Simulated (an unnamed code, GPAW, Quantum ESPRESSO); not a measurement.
# Monolayer T-TiI2: surface electronic structure

Aim: the bands that angle-resolved photoemission would see on monolayer T-TiI2, and the vacuum level. Spin–orbit coupling is left out of the bands unless a step names it.

Calculated with the unnamed code, Quantum ESPRESSO 7.5 and GPAW 26.7.0; DFT, LDA, plane-wave PAW, default files, scalar-relativistic, in the first sound run; inputs show where later runs differ.

## (1) The starting structure

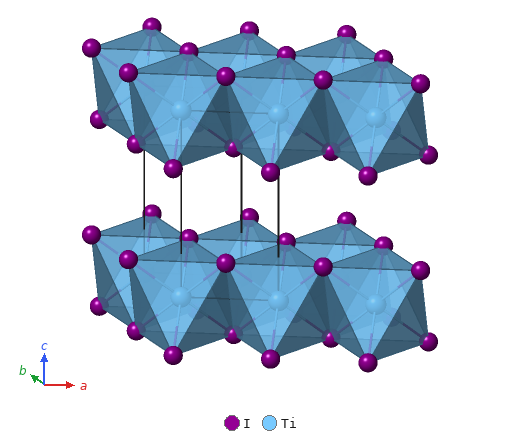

Start, viewed slightly off an axis; iodine purple, titanium blue. 2×1×1 cells are drawn. Some periodic images of atoms are drawn too.

## (2) The crystal that the slab is cut from

The crystal itself, as given and without relaxation, is the reference for what the surface changes.

Contents of input.yaml:

```yaml
crystal:
  lattice:
    - [3.8604399049, 0.0, 0.0]
    - [-1.9302199525, 3.3432390274, 0.0]
    - [0.0, 0.0, 7.617038]
  atoms:
    - { symbol: I, position: [0.6666666667, 0.3333333333, 0.768512] }
    - { symbol: I, position: [0.3333333333, 0.6666666667, 0.231488] }
    - { symbol: Ti, position: [0.0, 0.0, 0.0] }
kpoints:
  mp_grid: { grid: [12, 12, 6] }
scf:
  occupations: { method: fermi_dirac, width: 0.05 }
  n_extra_bands: 12
hamiltonian:
  xc: lda
  pseudopotentials: { kind: paw }
output:
  forces: true
  stress: true
  efg: { contact_densities: true }
  dos:
    projected: true
    de: 0.05
    e_range: [-30, 12]
    nscf_kmesh: { grid: [18, 18, 8] }
```

Launch:

```console
$ dft run input.yaml --threads 4 --pin off --max-ram 12288MiB --backend cpu --events-out ev --progress --plain --runs-dir out
```

Numbers of over 12 decimals in the logs are rounded to 6 here.

The log of the run:

```text
scf.n_extra_bands = 12 over 23 filled bands (N_el = 46.0): the run solves 35 bands
I: output.efg is read without spin–orbit coupling, which moves field gradients at and beside such atoms by some per cent and up to a factor of two; PAW files take it under magnetization.noncollinear and magnetization.spin_orbit
Engine: dft, x86_64-unknown-linux-gnu
Pseudopotentials: kind: paw
Pseudopotential: I, paw, valence charge 17, recommended cutoff 420 eV (normal), I.paw
Pseudopotential: Ti, paw, valence charge 12, recommended cutoff 420 eV (normal), Ti.paw
Functional definition: SPW92
  exchange = slater_x
  correlation = pw_c
Crystal: 3 atoms, lattice volume = 98.308 Å³
Basis set: ecut = 420 eV, 1933 PW (Γ)
Bands: 35, of which v1, the nominal top of the filled ones, is band 23 counted from 1 (22 counted from 0)
Symmetry: 12 space group operations
Space group: P-3m1 (ITA 164), of the structure as read, at distance tolerance 4.6e-5 Å
k-points: 100 of 864
Non-local potential: I, projectors of the file, l = 0: 2, l = 1: 2, l = 2: 2, l = 3: 2
Non-local potential: Ti, projectors of the file, l = 0: 3, l = 1: 2, l = 2: 3, l = 3: 1
PAW form: soft (Blöchl's): semilocal exchange-correlation on the pseudo side does not see the compensation charge
PAW frozen core: I, regenerated for the run's functional, and the local potential with it (the file was generated under x = pbe(κ = 0.804, μ = 0.219515), c = pbe(β = 0.066725))
PAW frozen core: Ti, regenerated for the run's functional, and the local potential with it (the file was generated under x = pbe(κ = 0.804, μ = 0.219515), c = pbe(β = 0.066725))
PAW one-centre angular grid: I, 590 points (default); XC on 64 Gauss nodes
PAW one-centre angular grid: Ti, 590 points (default); XC on 64 Gauss nodes
Initial density: superposition of atomic densities (neutral atoms: chi_scale 0, normalization atom), corrected by the library's trained network
Initial wavefunctions: pseudopotential atomic-orbital guess
Functional: x = slater, c = lda
SCF iter   1: F=—  HF=-17163.923037 eV  |F-HF|=—  |Δ(HF+E_count)|=         —  Δρ=4.72e-3  dr2=4.00e-2  ethr=1.77e-3  ⟨swp⟩=7.5  Hψ=18649  notcnv=0  defer=93
preconditioner: auto → LDOS  [metal: Δε(μ)=0.016 eV  Ē_g=10.411 eV  σ=0.050 eV  W_gap=0.08  n_scr=22 (ndim 8)  ℏωp=15.9 eV  f_vac=0.149  D(μ)=3.32/eV (n_scr^D=22)  β→1.0]
SCF iter   2: F=—  HF=-17163.919592 eV  |F-HF|=—  |Δ(HF+E_count)|=   3.44e-3  Δρ=2.97e-3  dr2=1.80e-2  ethr=8.70e-5  ⟨swp⟩=3.0  Hψ=7993  notcnv=0  defer=255
SCF iter   3: F=—  HF=-17163.914922 eV  |F-HF|=—  |Δ(HF+E_count)|=   4.67e-3  Δρ=8.98e-4  dr2=1.43e-3  ethr=3.91e-5  ⟨swp⟩=2.4  Hψ=6455  notcnv=0  defer=255
SCF iter   4: F=—  HF=-17163.914603 eV  |F-HF|=—  |Δ(HF+E_count)|=   3.19e-4  Δρ=1.65e-4  dr2=5.98e-5  ethr=3.11e-6  ⟨swp⟩=2.0  Hψ=5323  notcnv=0  defer=255
SCF iter   5: F=—  HF=-17163.914592 eV  |F-HF|=—  |Δ(HF+E_count)|=   1.10e-5  Δρ=6.97e-5  dr2=5.43e-6  ethr=1.30e-7  ⟨swp⟩=1.4  Hψ=3322  notcnv=0  defer=255
SCF iter   6: F=—  HF=-17163.914591 eV  |F-HF|=—  |Δ(HF+E_count)|=   8.14e-7  Δρ=2.96e-5  dr2=8.29e-7  ethr=1.18e-8  ⟨swp⟩=2.0  Hψ=3487  notcnv=0  defer=255
SCF iter   7: F=-17163.914591 eV  HF=-17163.914591 eV  |F-HF|=1.10e-8  |Δ(HF+E_count)|=   1.67e-7  Δρ=6.55e-6  dr2=2.93e-8  ethr=2.17e-10  ⟨swp⟩=10.1  Hψ=19048  notcnv=0
SCF 1 converged in 7 iterations: F = -17163.914591 eV  dr2 = 2.93e-8
  greatest PAW one-centre occupation: 1.000 electrons in one spin orbital (limit 2), on the I atom at site 1 (counted from 0), in its partial waves of l = 2
NSCF: frozen V_eff on 266 k-points
SCF converged after 7 iterations
Free energy (F): -17163.914591 eV
Harris-Foulkes:  -17163.914591 eV  (|F-HF|=1.10e-8)
Internal energy: -17163.887030 eV  (E = F + TS)
E sigma→0 (E₀):  -17163.900811 eV
Entropy (-TS):   -0.027561 eV (-9.187 meV/atom)
Fermi energy:    8.515003 eV
--- Per-component energies (eV) ---
  E_band       = -961.334923
  E_kinetic    = 651.285356
  E_local      = -5656.721955  (includes V_loc(G=0)·N_el)
  E_nonlocal   = -156.604253
  E_hartree    = 2795.724132
  E_xc         = -350.631255
  E_vxc        = -378.182357  (∫ρ·V_xc dr)
  E_paw        = -10320.050528  (= ΣΔE_a)
  E_vpaw       = -1012.555848  (= ΣTr[D̂ρ^β])
  E_aug_tail   = 0.000204  (compensation charges beyond the density's cutoff)
  E_ewald      = -4128.777111
  E_core_change = 1.888380  (= ΣΔE_core)
  E_smearing   = -0.027561  (= −TS)
  E_closure    = -0.000000  (closes the sum)
  Σ components = -17163.914591   (vs F -17163.914591, Δ=0.00e0)
--- Forces (eV/Å), atoms counted from 1 ---
  atom   1  I      0.00000000     0.00000000     0.46907753
  atom   2  I     -0.00000000    -0.00000000    -0.46907753
  atom   3  Ti     0.00000000     0.00000000     0.00000000
  max |Σ_I F_I| component: 0.00e0 eV/Å
--- Stress (GPa, compression-positive) ---
       -4.142871      -0.000000      -0.000000
       -0.000000      -4.142871      -0.000000
       -0.000000      -0.000000      -3.708013
  P = ⅓ Tr σ = -3.9979 GPa (-39.979 kbar)
--- PAW observables at the nuclei: V_zz in 10²¹ V/m², potentials from the cell's mean, atoms counted from 1 ---
  atom   1  I  V_zz =    +2.334287   η = 0.0000   by run symmetry: allowed
            electrostatic potential = -8887.855682 V   contact ρ = 1597655.469557 e/Å³
  atom   2  I  V_zz =    +2.334287   η = 0.0000   by run symmetry: allowed
            electrostatic potential = -8887.855682 V   contact ρ = 1597655.469557 e/Å³
  atom   3  Ti V_zz =    -2.125581   η = 0.0000   by run symmetry: allowed
            electrostatic potential = -2526.062382 V   contact ρ = 56410.927503 e/Å³
--- Band table (eV; the first three rows and the last of 100) ---
  k-point 0: bands = [... 19 lower, 5.2414, 6.4597, 6.4597, 8.1999, 8.3953, 8.3953, 9.8807, 9.8807, ... 8 higher]
  k-point 1: bands = [... 19 lower, 5.2075, 6.4504, 6.4504, 8.2861, 8.3947, 8.3947, 9.8934, 9.8934, ... 8 higher]
  k-point 2: bands = [... 19 lower, 5.2161, 6.4318, 6.4318, 8.3935, 8.3935, 8.4079, 9.9190, 9.9190, ... 8 higher]
  k-point 99: bands = [... 19 lower, 3.7182, 4.4999, 4.4999, 8.8399, 8.8399, 8.9380, 9.9965, 9.9965, ... 8 higher]
```

Elapsed: 9.7 s, on 4 threads of Intel Xeon Platinum 8488C (Sapphire Rapids), shared host; peak memory 0.74 GiB.

The column dr2 measures how far the density is from self-consistency, as an energy; F and HF (Harris–Foulkes) agree once it is small.

Numbers from this step:

```yaml
free_energy: -17163.9146 eV
energy_at_zero_smearing: -17163.9008 eV
smearing_term_ts: 0.02756 eV
fermi_energy: 8.515 eV
symmetry_operations: 12
pressure: -3.998 GPa
zero_of_energy: Fermi level
share_of_occupied_states_in_no_projected_shell: 0.0122 of the occupied states in the window
dos_at_the_fermi_level: 3.209 states/eV/cell
```

Maxima picked by a test of local sharpness, so broad peaks and shoulders can be missing; peaks within 0.45 eV of a curve's cut are left out. Valence peaks, by row:

```csv
photon energy (eV),binding energy (eV),height (% of the maximum within 13 eV),main shell,its share (%)
21.2,5.55,70.28,I 5p,96.39
21.2,3.75,100,I 5p,92.13
21.2,0.25,33.01,Ti 3d,84.84
60,14.05,15.06,I 5s,75.35
60,5.5,14.21,Ti 3d,57.38
60,3.7,35.26,Ti 3d,79.49
60,0.25,100,Ti 3d,99.54
150,14.05,36.41,I 5s,89.35
150,5.55,18.1,I 5p,44.11
150,3.7,39.28,Ti 3d,71.05
150,0.25,100,Ti 3d,99.12
1487,14.05,105,I 5s,98.62
1487,5.55,76.95,I 5p,93.1
1487,3.75,100,I 5p,97.42
1487,0.25,9.907,I 5p,52.78
9252,14.05,218.4,I 5s,99.4
9252,5.55,79.72,I 5p,89.9
9252,3.75,100,I 5p,97.46
9252,0.25,5.756,I 5p,90.87
```

The spectra weight each projected shell by its atomic cross section (Dirac–Hartree–Slater) and angular factor, for linear light with the analyser at 0° from the polarisation. Broadening, on top of any smearing of the DOS itself: a Gaussian of 0.15 eV and a Lorentzian of 0.1 eV plus 0.03 times the binding energy (full widths), Fermi edge at 300 K. Curves are cut 10 eV under the photon energy, above any shell that the free atom's threshold puts out of reach, or at the lower edge of the window: 11.2 eV at 21.2 eV, 16.4 eV at 60 eV, 16.4 eV at 150 eV, 16.4 eV at 1486.7 eV and 16.4 eV at 9251.7 eV. Dipole terms alone, which is rough above 3 keV; no background, satellites or final-state effects.

Share of each shell in the spectrum's area (%), by photon energy:

```csv
shell,21.2 eV,60 eV,150 eV,1486.7 eV,9251.7 eV
I 5s,0.0,8.5,19.9,33.1,51.4
I 5p,86.5,10.9,13.7,64.2,47.7
Ti 3d,13.3,79.7,64.9,1.5,0.0
```

Cross sections used, in Mb an electron:

```csv
shell,21.2 eV,60 eV,150 eV,1486.7 eV,9251.7 eV
I 5s,-,0.063,0.030,9.6e-4,2.8e-5
I 5p,1.9,0.062,0.016,7.5e-4,1.2e-5
Ti 3d,2.5,1.2,0.16,9.2e-5,4.2e-8
```

At the Fermi level the DOS is 3.21 states/eV a cell, and on the broadened curves Ti 3d holds 87 % of the total there.

## (3) Relaxing the atoms

System of this step: TiI2. The cell holds 3 atoms: 2 I and 1 Ti. Its edges and angles: a = 3.860 Å, b = 3.860 Å, c = 18.527 Å, α = 90.0°, β = 90.0°, γ = 120.0°. It derives from TiI2. How the cell was made: sheets cut from a layered crystal; 1 sheet. Regions: L1, 1 atom (1 I); L2, 1 atom (1 Ti); L3, 1 atom (1 I). Vacuum lies along c.

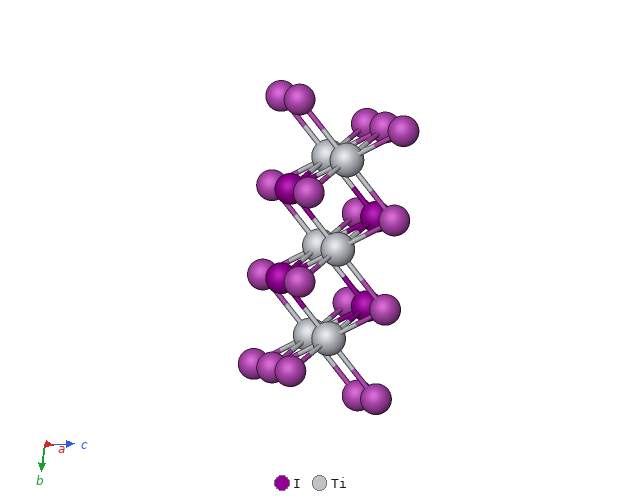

The cell of this step (iodine purple, titanium light grey). 1×2×1 cells are drawn. Some periodic images of atoms are drawn too.

Levels and vacuum steps follow bond lengths, so the atoms are relaxed first. A dispersion term is on. Its parameters are those fitted for PBE, a rough choice beside LDA, which binds strongly by itself.

Contents of input.yaml:

```yaml
crystal:
  lattice:
    - [3.860439905, 0.0, 0.0]
    - [-1.930219952, 3.343239027, 0.0]
    - [0.0, 0.0, 18.5265057851]
  atoms:
    - { symbol: I, position: [0.333333333, 0.666666667, 0.595174606] }
    - { symbol: Ti, position: [0.0, 0.0, 0.5] }
    - { symbol: I, position: [0.666666667, 0.333333333, 0.404825394] }
kpoints:
  mp_grid: { grid: [12, 12, 1] }
scf:
  occupations: { method: fermi_dirac, width: 0.05 }
  n_extra_bands: 8
hamiltonian:
  xc: lda
  pseudopotentials: { kind: paw }
  dispersion: d3bj
output:
  forces: true
  write_potential: true
  volumetric_format: []
relax:
  f_tol: 0.03
  max_steps: 45
```

The log of the run:

```text
Warning: the engine holds no damping parameters fitted to this dispersion correction and functional, so the run takes those fitted to pbe (hamiltonian.dispersion, under Limitations)
[...]
Crystal: 3 atoms, lattice volume = 239.110 Å³
Basis set: ecut = 420 eV, 4693 PW (Γ)
Bands: 31, of which v1, the nominal top of the filled ones, is band 23 counted from 1 (22 counted from 0)
Symmetry: 12 space group operations
[...]
k-points: 19 of 144
[...]
SCF iter   1: F=—  HF=-17164.770653 eV  |F-HF|=—  |Δ(HF+E_count)|=         —  Δρ=3.17e-3  dr2=6.45e-2  ethr=1.77e-3  ⟨swp⟩=11.1  Hψ=3474  notcnv=0
[...]
SCF iter   6: F=-17164.757360 eV  HF=-17164.757361 eV  |F-HF|=1.24e-6  |Δ(HF+E_count)|=   1.00e-6  Δρ=2.62e-5  dr2=1.88e-6  ethr=3.81e-8  ⟨swp⟩=9.9  Hψ=4368  notcnv=0
SCF 1 converged in 6 iterations: F = -17164.757360 eV  dr2 = 1.88e-6
[...]
relax step   1: F+E_penalty+E_count = -17164.75735999 eV  Δ(F+E_penalty+E_count) = +0.000e0 eV  max|allowed force component| = 6.505e-1 eV/Å  Δτ_max = 0.0000 Å  (6 SCF iters, dr2 threshold 2.25e-5 eV, accepted)
[...]
iter 1 solved again at ethr=6.15e-4 eV; its pass at ethr=3.10e-3 eV (dr2=2.83e-1 eV) is discarded
[...]
SCF iter   6: F=-17164.759739 eV  HF=-17164.759739 eV  |F-HF|=6.30e-8  |Δ(HF+E_count)|=   5.96e-6  Δρ=3.38e-5  dr2=1.38e-6  ethr=5.75e-8  ⟨swp⟩=12.2  Hψ=5021  notcnv=0
SCF 2 converged in 6 iterations: F = -17164.759739 eV  dr2 = 1.38e-6
relax step   2: F+E_penalty+E_count = -17164.75973867 eV  Δ(F+E_penalty+E_count) = -2.379e-3 eV  max|allowed force component| = 7.390e-1 eV/Å  Δτ_max = 0.1952 Å  (6 SCF iters, dr2 threshold 2.65e-5 eV, accepted)
SCF iter   1: F=—  HF=-17164.837697 eV  |F-HF|=—  |Δ(HF+E_count)|=         —  Δρ=4.65e-3  dr2=1.06e-1  ethr=2.00e-3  ⟨swp⟩=5.7  Hψ=1857  notcnv=0  defer=9
[...]
SCF iter   6: F=-17164.823932 eV  HF=-17164.823933 eV  |F-HF|=1.34e-6  |Δ(HF+E_count)|=   2.31e-6  Δρ=3.93e-5  dr2=2.32e-6  ethr=7.42e-8  ⟨swp⟩=11.9  Hψ=4893  notcnv=0
SCF 3 converged in 6 iterations: F = -17164.823932 eV  dr2 = 2.32e-6
relax step   3: F+E_penalty+E_count = -17164.82393208 eV  Δ(F+E_penalty+E_count) = -6.419e-2 eV  max|allowed force component| = 1.218e-1 eV/Å  Δτ_max = 0.1107 Å  (6 SCF iters, dr2 threshold 3.41e-5 eV, accepted)
[...]
relax step   4: F+E_penalty+E_count = -17164.82608103 eV  Δ(F+E_penalty+E_count) = -2.149e-3 eV  max|allowed force component| = 7.584e-3 eV/Å  Δτ_max = 0.0165 Å  (5 SCF iters, dr2 threshold 9.28e-7 eV, accepted)
[...]
SCF iter   2: F=-17164.826082 eV  HF=-17164.826082 eV  |F-HF|=2.54e-8  |Δ(HF+E_count)|=   5.89e-8  Δρ=6.80e-6  dr2=9.91e-8  ethr=2.17e-10  ⟨swp⟩=8.5  Hψ=3686  notcnv=0
SCF 5 converged in 2 iterations: F = -17164.826082 eV  dr2 = 9.91e-8
relax step   5: F+E_penalty+E_count = -17164.82608155 eV  Δ(F+E_penalty+E_count) = -5.221e-7 eV  max|allowed force component| = 7.291e-3 eV/Å  Δτ_max = 0.0000 Å  (2 SCF iters, accepted)
NSCF: frozen V_eff on 19 k-points
the band table was solved once a step of the walk had ended and its energy, with any forces and stress, was formed, with the checks that follow a solve (3509 applications of the Hamiltonian). They found nothing against the state; the energy, forces and stress were not computed again (output.eigenvalues in the input reference)
WARN: The output density's exchange-correlation potential varies sharply where the density is thin. Do not read a vacuum level from v_tot or v_xc, or from such a field of the output density. On a cell that repeats whose density bears no net charge and no dipole along the vacuum's axis use v_es (v_loc + v_h of the components); under efield.dipole_correction with no amplitude use v_es + v_field, which holds any externa [...]
SCF converged after 2 iterations
Free energy (F): -17164.826082 eV
[...]
Internal energy: -17164.801477 eV  (E = F + TS)
E sigma→0 (E₀):  -17164.813779 eV
Entropy (-TS):   -0.024605 eV (-8.202 meV/atom)
Fermi energy:    1.341935 eV
[...]
--- Forces (eV/Å), atoms counted from 1 ---
  atom   1  I     -0.00000000    -0.00000000    -0.00729068
  atom   2  Ti     0.00000000    -0.00000000     0.00000000
  atom   3  I      0.00000000     0.00000000     0.00729068
  max |Σ_I F_I| component: 1.16e-18 eV/Å
--- Band table (eV; the first three rows and the last of 19) ---
  k-point 0: bands = [... 19 lower, -2.3341, -0.8791, -0.8791, 1.1424, 1.1424, 1.2613, 2.9540, 2.9540, ... 4 higher]
  k-point 1: bands = [... 19 lower, -2.0677, -1.3538, -1.0305, 1.1312, 1.2711, 1.3835, 2.6996, 2.9104, ... 4 higher]
  k-point 2: bands = [... 19 lower, -2.3130, -1.9859, -1.3623, 0.9987, 1.5226, 1.6211, 2.4338, 2.8472, ... 4 higher]
  k-point 18: bands = [... 19 lower, -3.4531, -2.8297, -2.8297, 1.6347, 1.7835, 1.7835, 2.7959, 2.7959, ... 4 higher]
--- Relaxed structure (5 steps of the walk, 5 accepted, 0 SCFs on fresh bases) ---
  F+E_penalty+E_count = -17164.82608155 eV   max|allowed force component| = 7.291e-3 eV/Å
  atoms:
    - { symbol: I, position: [0.333333, 0.666667, 0.589723] }
    - { symbol: Ti, position: [0, 0, 0.5] }
    - { symbol: I, position: [0.666667, 0.333333, 0.410277] }
```

Wall time 7.7 s (4 threads); peak memory 0.62 GiB.

The steps of the relaxation:

```csv
step,energy less that of the first step (eV),largest force component (eV/Å)
1,0.0000,0.6505
2,-0.0024,0.7390
3,-0.0666,0.1218
4,-0.0687,0.0076
5,-0.0687,0.0073
```

The run keeps the 12 symmetry operations that it works with, so distortions that break them were not tested.

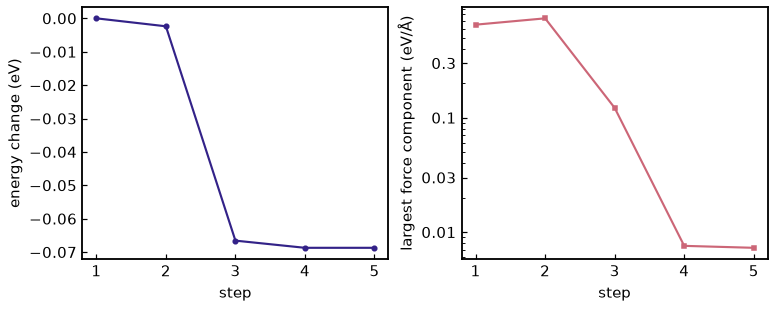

Energy and largest force along the relaxation.

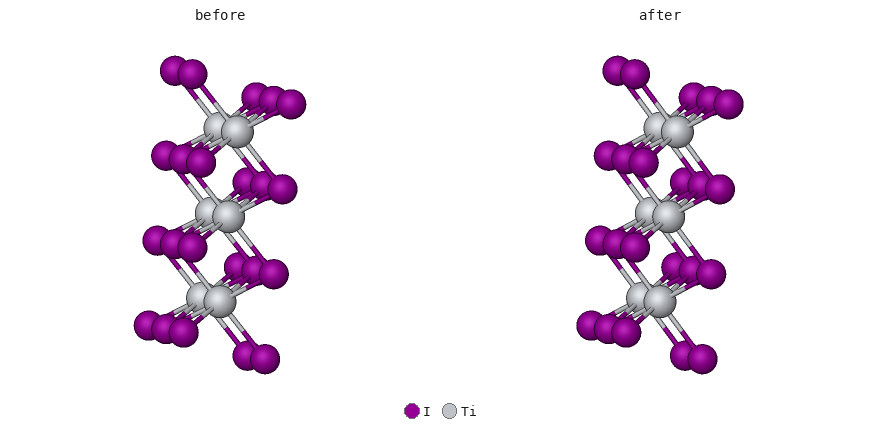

The structure before and after the relaxation, drawn at the same scale.

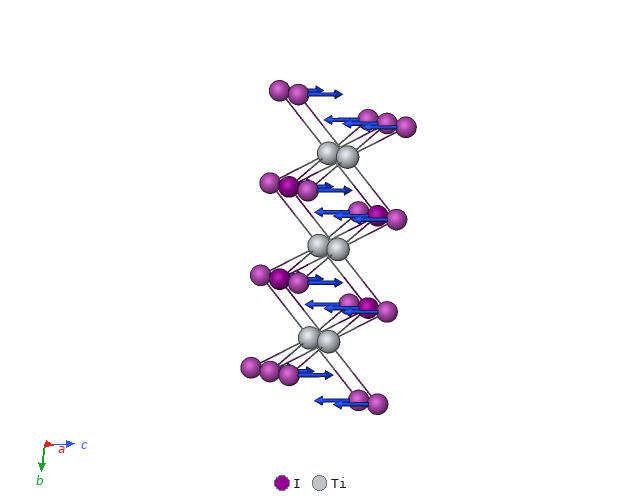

Displacements in the relaxation, exaggerated; the longest in the cell stands for 0.10 Å. 1×2×1 cells are drawn. Some periodic images of atoms are drawn too.

The atoms that moved most (Å):

```csv
atom,dx,dy,dz,length
I1,0.000,0.000,-0.101,0.101
I3,0.000,0.000,0.101,0.101
```

The relaxed structure:

```xyz
3
Lattice="3.8604 0.0000 0.0000 -1.9302 3.3432 0.0000 0.0000 0.0000 18.5265" Properties=species:S:1:pos:R:3
I     0.0000    2.2288   10.9255
Ti    0.0000    0.0000    9.2633
I     1.9302    1.1144    7.6010
```

This step gave:

```yaml
free_energy: -17164.8261 eV
energy_at_zero_smearing: -17164.8138 eV
smearing_term_ts: 0.02460 eV
fermi_energy: 1.342 eV
work_function_upper_face: 3.724 eV
work_function_lower_face: 3.724 eV
```

The relaxation ends 23 meV an atom lower, with a largest force component of 0.0073 eV/Å.

[end of part 1 of 7]

[Logs are printed without paths, hosts, clocks, repeated set-up lines and the standing remarks that a program may print on its own settings, such as how far it seeks lower states.]

[Hosts, paths, dates, database ids (printed as entryN), source tags and the programs' standing remarks are cut or masked in the printed files.]

[Maps of the electrostatic potential energy from the unnamed code leave out the sawtooth potential of an applied field or a dipole correction, so their vacuum need not be flat; work functions include it.]
